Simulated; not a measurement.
System: rocksalt NaCl, space group Fm-3m (No. 225), 2 atoms in the primitive cell, in a cell relaxed beforehand; cubic a = 5.602 Å. Here all lengths are changed by ±0.5 %, and the atoms are carried along without relaxing. PBEsol, built-in PAW set, no spin polarisation, no spin-orbit coupling, 8×8×8 k mesh, 420 eV cutoff.

Unstrained, the conduction levels that are followed lie 5.01 eV (Γ), 7.10 eV (L) and 7.47 eV (X) above the valence top at Γ.

### How will the band edges respond?

For each 1 % of strain: −113 meV at Γ, −48 meV at L and −80 meV at X. Over dlnV = 3 % that gives deformation potentials of −3.8 eV at Γ, −1.6 eV at L and −2.7 eV at X, against the valence top.

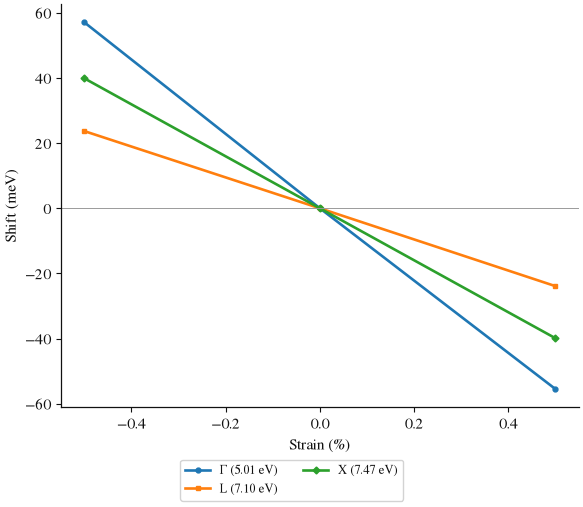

Shifts of the lowest conduction level at the points named, against the centre of the valence top at Γ (unstrained energies in the legend).

The PAW data sets were made with another functional. LDA, GGA and most meta-GGA functionals understate gaps.

Timing: 3 timed runs behind this (inputs of 2 atoms) took 1.5 s of wall time each, on one thread of Arm Neoverse V1. The hosts were shared, so the times are rough. The program was a development build.
